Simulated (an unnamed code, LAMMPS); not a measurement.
# Molecular dynamics of glassy 58SiO2-21B2O3-11Na2O-11K2O (mol %) (65 atoms)

Aim: follow glassy 58SiO2-21B2O3-11Na2O-11K2O (mol %) (65 atoms) for a short time with forces from DFT, then look at structure and electrons in the last frame.

Main program and level: unnamed code; Kohn-Sham DFT, PBE, PAW (set soft_2), plane waves.

**1. The starting structure**

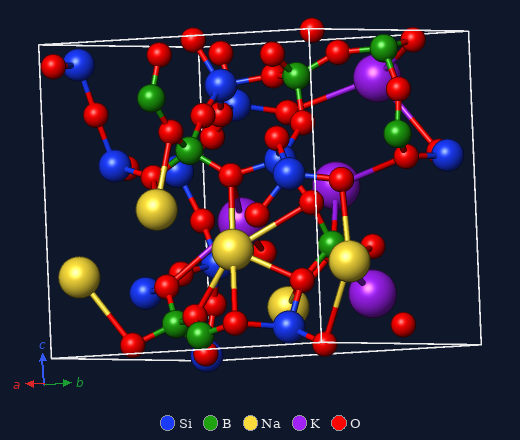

The starting structure, seen slightly off an axis (silicon blue, boron green, sodium yellow, potassium purple, oxygen red). Bonds to atoms that aren't drawn are left out. Some periodic images of atoms are drawn too.

The cell holds 65 atoms: 11 Si, 8 B, 4 Na, 4 K and 38 O. Cell: a = 9.639 Å, b = 9.639 Å, c = 9.639 Å, α = 90.0°, β = 90.0°, γ = 90.0°. 65 atoms (11 Si, 8 B, 4 Na, 4 K, 38 O) placed at random at 2.27 g/cm³, melted at 3000 K for 20 ps at fixed volume with the Buckingham and Coulomb pair potential of Guillot and Sator (Geochim. Cosmochim. Acta 71, 1249 (2007)) with the boron terms of Wang et al. (J. Non-Cryst. Solids 498, 294 (2018)). Quenched from 3000 K to 300 K at 20 K/ps and fixed volume, held 10 ps at zero pressure.

Before any run, some limits are plain. The quench rate of 20 K/ps is orders of magnitude faster than experiment, which tends to freeze in extra defects. The network of bonds at the start is that of the classical potential that made the cell, and needn't be the one that DFT or experiment would give. Sampling is at Γ alone, for a cell whose shortest periodic width is 10 Å.

**2. How the cell was made**

A classical potential makes the cell.

This step: classical MD, Buckingham and Coulomb pair potential of Guillot and Sator (Geochim. Cosmochim. Acta 71, 1249 (2007)) with the boron terms of Wang et al. (J. Non-Cryst. Solids 498, 294 (2018)) (LAMMPS 22 Jul 2025 - Update 4).

File in.lmp:

```
# melt-quench of Si11B8Na4K4O38
units metal
atom_style charge
boundary p p p
region box block 0 9.7077 0 9.7077 0 9.7077
create_box 5 box
mass 1 28.0850   # Si
mass 2 10.8100   # B
mass 3 22.9898   # Na
mass 4 39.0983   # K
mass 5 15.9990   # O
create_atoms 1 random 11 94701 NULL overlap 1.5 maxtry 2000
create_atoms 2 random 8 94708 NULL overlap 1.5 maxtry 2000
create_atoms 3 random 4 94715 NULL overlap 1.5 maxtry 2000
create_atoms 4 random 4 94722 NULL overlap 1.5 maxtry 2000
create_atoms 5 random 38 94729 NULL overlap 1.5 maxtry 2000
pair_style buck/coul/long 9.0
pair_coeff * * 0.0 1.0 0.0
pair_coeff 1 5 50306.10 0.161 46.2978   # Si-O
pair_coeff 2 5 206941.81 0.124 35.0018   # B-O
pair_coeff 3 5 120303.80 0.17 0   # Na-O
pair_coeff 4 5 2284.77 0.29 0   # K-O
pair_coeff 5 5 9022.79 0.265 85.0921   # O-O
pair_coeff 2 2 484.40 0.35 0.0   # B-B
pair_coeff 1 2 337.70 0.29 0.0   # Si-B
set type 1 charge 1.89
set type 2 charge 1.4175
set type 3 charge 0.4725
set type 4 charge 0.4725
set type 5 charge -0.945
kspace_style pppm 1.0e-4
neigh_modify delay 0 every 1 check yes
thermo_style custom step time temp pe press density
thermo_modify norm yes
# [... 17 lines left out ...]
fix md all nvt temp 3000 300 0.1
run 135000 post no
unfix md
thermo 3333
fix md all npt temp 300 300 0.1 iso 0 0 1
run 10000 post no
unfix md
write_dump all custom glass.dump id type xs ys zs modify sort id
```

Run with:

```console
lmp -in in.lmp -log none -nocite
```

Numbers of over 12 decimals in the logs are rounded to 6 here.

Log:

```text
LAMMPS (22 Jul 2025 - Update 4)
Created orthogonal box = (0 0 0) to (9.7077 9.7077 9.7077)
Created 11 atoms
Created 8 atoms
Created 4 atoms
Created 4 atoms
Created 38 atoms
PPPM initialization ...
  G vector (1/distance) = 0.32541567
  grid = 8 8 8
  estimated relative force accuracy = 6.5877775e-05
   Step          Time           Temp          PotEng         Press         Density
         0   0              0             -0.041506108    993447.42      2.2720112
       100   0.1            0             -10.017283     -23287.241      2.2720112
       118   0.118          0             -10.047983     -22482.547      2.2720112
Minimization stats:
  Stopping criterion = energy tolerance
  Energy initial, next-to-last, final =
    -0.0415061081887674  -10.0471518222657  -10.0479832285295
  Force two-norm initial, final = 279.5014 2.6879743
  Iterations, force evaluations = 118 192
[... 7 lines left out ...]
      3333   3.333          2730.9897     -9.6908187      71570.141      2.2720112
      6666   6.666          3066.257      -9.7927375      51451.518      2.2720112
      9999   9.999          2675.6897     -9.7336564      10284.795      2.2720112
     13332   13.332         3496.0984     -9.7851495      12499.673      2.2720112
     16665   16.665         2772.9398     -9.6849454      65881.706      2.2720112
[... 2 lines left out ...]
   Step          Time           Temp          PotEng         Press         Density
[... 12 lines left out ...]
   Step          Time           Temp          PotEng         Press         Density
[... 1 line left out ...]
    156651   156.651        306.15266     -10.196949      13345.077      2.3606466
    159984   159.984        307.76331     -10.188057      13487.871      2.3343914
    163317   163.317        281.43824     -10.185833     -9889.4982      2.363022
    166000   166            318.74024     -10.196667     -14640.778      2.3206431
```

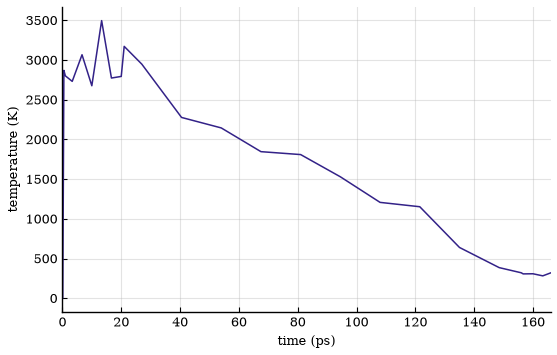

Temperature against time.

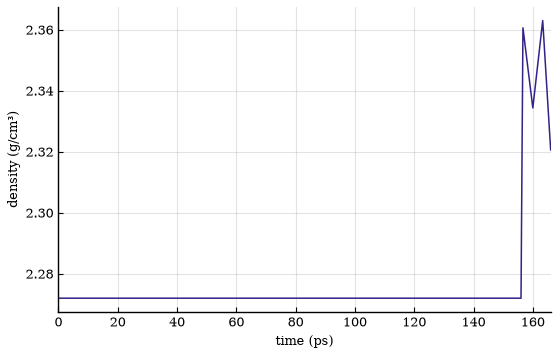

Density against time.

**3. Single point at the start**

The forces at the start show how far the geometry lies from a minimum of this functional.

File input.yaml:

```yaml
crystal:
  lattice:
    - [9.63941, 0.0, 0.0]
    - [0.0, 9.63941, 0.0]
    - [0.0, 0.0, 9.63941]
  atoms:
    - { symbol: Si, position: [0.48968, 0.05732, 0.20864] }
    - { symbol: Si, position: [0.17665, 0.14212, 0.30252] }
    - { symbol: Si, position: [0.88798, 0.84003, 0.54668] }
    - { symbol: Si, position: [0.71051, 0.09247, 0.61127] }
    - { symbol: Si, position: [0.15868, 0.99773, 0.60312] }
    - { symbol: Si, position: [0.49841, 0.37141, 0.85606] }
    - { symbol: Si, position: [0.72884, 0.72256, 0.06524] }
    - { symbol: Si, position: [0.80943, 0.03127, 0.93548] }
    - { symbol: Si, position: [0.21938, 0.25501, 0.80094] }
    - { symbol: Si, position: [0.66282, 0.67621, 0.59936] }
    - { symbol: Si, position: [0.12848, 0.06034, 0.01221] }
    - { symbol: B, position: [0.84034, 0.459, 0.05067] }
    - { symbol: B, position: [0.38959, 0.9143, 0.94713] }
    - { symbol: B, position: [0.74312, 0.38942, 0.6446] }
    - { symbol: B, position: [0.64645, 0.25697, 0.09934] }
    - { symbol: B, position: [0.50775, 0.65739, 0.87021] }
    - { symbol: B, position: [0.55729, 0.79271, 0.32571] }
    - { symbol: B, position: [0.43614, 0.97966, 0.67029] }
    - { symbol: B, position: [0.97336, 0.39208, 0.80959] }
    - { symbol: Na, position: [0.73621, 0.5303, 0.32096] }
    - { symbol: Na, position: [0.9524, 0.383, 0.45507] }
    - { symbol: Na, position: [0.44342, 0.55478, 0.13914] }
    - { symbol: Na, position: [0.8079, 0.00222, 0.25982] }
    - { symbol: K, position: [0.06257, 0.69299, 0.86604] }
    - { symbol: K, position: [0.23513, 0.62662, 0.52444] }
    - { symbol: K, position: [0.1477, 0.69348, 0.1771] }
    - { symbol: K, position: [0.43877, 0.39259, 0.42072] }
    - { symbol: O, position: [0.73602, 0.3809, 0.11588] }
    - { symbol: O, position: [0.52806, 0.29298, 0.00386] }
    - { symbol: O, position: [0.92357, 0.73674, 0.42034] }
    - { symbol: O, position: [0.81227, 0.98702, 0.52112] }
    - { symbol: O, position: [0.34162, 0.10334, 0.26917] }
    - { symbol: O, position: [0.80135, 0.74843, 0.66503] }
    - { symbol: O, position: [0.63537, 0.38075, 0.75742] }
    - { symbol: O, position: [0.1577, 0.30476, 0.32841] }
    - { symbol: O, position: [0.42558, 0.7189, 0.30982] }
    - { symbol: O, position: [0.74203, 0.25108, 0.56589] }
    - { symbol: O, position: [0.64216, 0.65092, 0.93984] }
    - { symbol: O, position: [0.77528, 0.87914, 0.0027] }
    - { symbol: O, position: [0.12541, 0.0628, 0.44206] }
    - { symbol: O, position: [0.98311, 0.04077, 0.92856] }
    - { symbol: O, position: [0.93378, 0.4046, 0.94742] }
    - { symbol: O, position: [0.08509, 0.06948, 0.17579] }
    - { symbol: O, position: [0.87726, 0.40255, 0.702] }
    - { symbol: O, position: [0.70563, 0.51675, 0.559] }
    - { symbol: O, position: [0.31819, 0.93847, 0.60135] }
    - { symbol: O, position: [0.20784, 0.20438, 0.96816] }
    - { symbol: O, position: [0.23333, 0.93156, 0.97434] }
    - { symbol: O, position: [0.43347, 0.52762, 0.87871] }
    - { symbol: O, position: [0.03274, 0.89152, 0.62188] }
    - { symbol: O, position: [0.5493, 0.93807, 0.31254] }
    - { symbol: O, position: [0.85294, 0.59746, 0.08339] }
    - { symbol: O, position: [0.76256, 0.06027, 0.77466] }
    - { symbol: O, position: [0.37738, 0.29349, 0.76789] }
    - { symbol: O, position: [0.53648, 0.68982, 0.71964] }
    - { symbol: O, position: [0.65793, 0.73621, 0.21378] }
    - { symbol: O, position: [0.42161, 0.98112, 0.81269] }
    - { symbol: O, position: [0.15617, 0.12994, 0.70574] }
    - { symbol: O, position: [0.1125, 0.38582, 0.77153] }
    - { symbol: O, position: [0.46023, 0.98673, 0.06101] }
    - { symbol: O, position: [0.74021, 0.14896, 0.03644] }
    - { symbol: O, position: [0.55216, 0.04308, 0.60734] }
    - { symbol: O, position: [0.43042, 0.76825, 0.94091] }
    - { symbol: O, position: [0.58701, 0.1937, 0.2213] }
    - { symbol: O, position: [0.62005, 0.7595, 0.46123] }
kpoints:
  mp_grid: { grid: [1, 1, 1] }
hamiltonian:
  xc: pbe
scf:
  occupations: { method: fixed }
output:
  forces: true
  stress: true
```

Run with:

```console
dft run input.yaml --threads 4 --pin off --max-ram 8192MiB --backend cpu --events-out ev --progress --plain --runs-dir out
```

Log:

```text
Engine: dft, aarch64-unknown-linux-gnu
Pseudopotentials: kind: paw
Pseudopotential: Si, paw, valence charge 4, recommended cutoff 420 eV (normal), Si.paw
Pseudopotential: B, paw, valence charge 3, recommended cutoff 420 eV (normal), B.paw
Pseudopotential: Na, paw, valence charge 9, recommended cutoff 420 eV (normal), Na.paw
Pseudopotential: K, paw, valence charge 9, recommended cutoff 420 eV (normal), K.paw
Pseudopotential: O, paw, valence charge 6, recommended cutoff 420 eV (normal), O.paw
[... 5 lines on functional and potentials left out ...]
Crystal: 65 atoms, lattice volume = 895.677 Å³
Basis set: ecut = 420 eV, 17461 PW (Γ), exchange–correlation on 144×144×144 points (8 copies of the dense FFT grid, shifted against one another)
Bands: 249, of which v1, the nominal top of the filled ones, is band 184 counted from 1 (183 counted from 0)
Symmetry: 1 space group operations
Space group: P1 (ITA 1), of the structure as read, at distance tolerance 9.6e-5 Å
k-points: 1
[... 11 lines on functional and potentials left out ...]
Initial density: superposition of atomic densities (neutral atoms: chi_scale 0, normalization atom), corrected by the library's trained network
Initial wavefunctions: pseudopotential atomic-orbital guess
Functional: x = pbe(κ = 0.804, μ = 0.219515), c = pbe(β = 0.066725)
SCF iter   1: F=—  HF=-41959.078069 eV  |F-HF|=—  |Δ(HF+E_count)|=         —  Δρ=3.09e-3  dr2=1.55e-1  ethr=1.77e-3  ⟨swp⟩=6.0  Hψ=813  notcnv=0  defer=63
preconditioner: auto → Resta (q_TF=auto, 2.352 Å⁻¹)  ε∞=2.9  [insulator: Δε(μ)=2.073 eV  Ē_g=16.834 eV  n_scr=202 (ndim 8)  ℏωp=23.3 eV  f_vac=0.166  ε∞_Penn≈2.9]
SCF iter   2: F=—  HF=-41959.054612 eV  |F-HF|=—  |Δ(HF+E_count)|=   2.35e-2  Δρ=1.86e-3  dr2=3.63e-2  ethr=4.22e-5  ⟨swp⟩=3.0  Hψ=396  notcnv=0  defer=63
SCF iter   3: F=—  HF=-41959.050462 eV  |F-HF|=—  |Δ(HF+E_count)|=   4.15e-3  Δρ=7.93e-4  dr2=1.11e-2  ethr=9.85e-6  ⟨swp⟩=4.0  Hψ=326  notcnv=0  defer=52
automatic band count: iteration 3 solves 238 bands in place of 249: the levels show a gap, and the empty bands left out lie too high to hold charge; the band table lists the bands solved (type scf.n_extra_bands for more)
SCF iter   4: F=—  HF=-41959.049153 eV  |F-HF|=—  |Δ(HF+E_count)|=   1.31e-3  Δρ=4.12e-4  dr2=1.59e-3  ethr=3.01e-6  ⟨swp⟩=4.0  Hψ=326  notcnv=0  defer=52
SCF iter   5: F=—  HF=-41959.049059 eV  |F-HF|=—  |Δ(HF+E_count)|=   9.36e-5  Δρ=1.96e-4  dr2=3.41e-4  ethr=4.32e-7  ⟨swp⟩=3.0  Hψ=327  notcnv=0  defer=52
SCF iter   6: F=—  HF=-41959.049098 eV  |F-HF|=—  |Δ(HF+E_count)|=   3.80e-5  Δρ=5.39e-5  dr2=3.32e-5  ethr=9.28e-8  ⟨swp⟩=3.0  Hψ=325  notcnv=0  defer=52
SCF iter   7: F=—  HF=-41959.050093 eV  |F-HF|=—  |Δ(HF+E_count)|=   9.95e-4  Δρ=2.51e-5  dr2=5.49e-6  ethr=9.03e-9  ⟨swp⟩=2.0  Hψ=421  notcnv=0  defer=52
SCF iter   8: F=—  HF=-41959.050096 eV  |F-HF|=—  |Δ(HF+E_count)|=   3.04e-6  Δρ=9.30e-6  dr2=8.36e-7  ethr=1.49e-9  ⟨swp⟩=2.0  Hψ=356  notcnv=0  defer=52
SCF iter   9: F=-41959.050096 eV  HF=-41959.050096 eV  |F-HF|=4.98e-8  |Δ(HF+E_count)|=   6.23e-7  Δρ=3.00e-6  dr2=8.82e-8  ethr=2.72e-11  ⟨swp⟩=3.0  Hψ=862  notcnv=0
SCF 1 converged in 9 iterations: F = -41959.050096 eV  dr2 = 8.82e-8
  greatest PAW one-centre occupation: 0.999 electrons in one spin orbital (limit 2), on the Na atom at site 19 (counted from 0), in its partial waves of l = 0
SCF converged after 9 iterations
Free energy (F): -41959.050096 eV
Harris-Foulkes:  -41959.050096 eV  (|F-HF|=4.98e-8)
Internal energy: -41959.050096 eV  (E = F + TS)
E sigma→0 (E₀):  -41959.050096 eV
Fermi energy:    4.283027 eV
--- Per-component energies (eV) ---
  E_band       = -2554.158328
  E_kinetic    = 9116.021288
  E_local      = -28805.902976  (includes V_loc(G=0)·N_el)
  E_nonlocal   = 2686.184922
  E_hartree    = 10718.036854
  E_xc         = -4374.461234
  E_vxc        = -5270.885665  (∫ρ·V_xc dr)
  E_paw        = -16486.260813  (= ΣΔE_a)
  E_vpaw       = -1715.737728  (= ΣTr[D̂ρ^β])
  E_aug_tail   = 0.096739  (compensation charges beyond the density's cutoff)
  E_ewald      = -14812.764875
  E_smearing   = -0.000000  (= −TS)
  E_closure    = -0.000000  (closes the sum)
  Σ components = -41959.050096   (vs F -41959.050096, Δ=0.00e0)
--- Forces (eV/Å), atoms counted from 1 ---
  atom   1  Si    -1.53411006    -2.83739893    -0.70990877
  atom   2  Si     1.80698274     0.20029971     0.35564774
  atom   3  Si     0.07573205    -1.97105693    -0.56886819
  atom   4  Si     0.81380279    -1.31142424     2.56912699
  atom   5  Si     0.99912819     1.92123678    -2.88052536
  atom   6  Si     2.55101008     0.62162533     0.00989829
  atom   7  Si    -2.15888335     0.80992745    -1.95223682
  atom   8  Si    -0.53233347     1.82625633    -0.77638458
  atom   9  Si    -0.38143978    -1.89167249     1.73863910
  atom  10  Si    -2.53889889     0.99098971     1.89263988
  atom  11  Si     1.03698702    -0.61459919    -0.62096157
  atom  12  B     -1.17350341    -1.99739678    -1.81033599
  atom  13  B      1.22478882    -0.19182871    -0.48962745
  atom  14  B     -3.08504929    -0.38116628     2.27020770
[...]
atom  64  O      1.16448600     1.70019308     0.58772029
  atom  65  O      0.61224394    -0.72052729     0.59833032
  max |Σ_I F_I| component: 2.28e-4 eV/Å
--- Stress (GPa, compression-positive) ---
       -1.811403       0.304576       1.557625
        0.304575      -2.585448       0.408762
        1.557620       0.408761      -2.366424
  P = ⅓ Tr σ = -2.2544 GPa (-22.544 kbar)
```

Run time: 4.6 s. Hardware: 4 threads of Arm Neoverse V2, shared host; peak memory 0.99 GiB.

Reading the cycles: dr2 is the Hartree energy of the density residual (eV), the measure of convergence; HF is the Harris–Foulkes estimate of the energy, which meets the free energy F at convergence.

Read from the output:

* free energy: -41959.0501 eV
* free energy per atom: -645.5238 eV/atom
* SCF cycles: 9
* pressure: -2.254 GPa
* r.m.s. force component: 1.159 eV/Å
* longest force: 3.849 eV/Å
* Fermi energy: 4.283 eV

The r.m.s. force component of 1.2 eV/Å and the pressure of -2.3 GPa set the starting point.

Length of the force by element:

```
element  coordination  atoms  mean length of the force (eV/Å)  spread  least  most
      B           all      8                             2.82   0.719   1.33  3.85
      K           all      4                            0.960   0.111  0.768  1.04
     Na           all      4                            0.840   0.328  0.300  1.18
      O           all     38                             1.54   0.663  0.113  2.98
     Si           all     11                             2.62   0.678   1.36  3.60
```

(Continued in part 2 of 3.)

[Logs are printed without paths, hosts, clocks, repeated set-up lines and the standing remarks that a program may print on its own settings, such as how far it seeks lower states.]

[Hosts, paths, dates, database ids (printed as entryN), source tags and the programs' standing remarks are cut or masked in the printed files.]
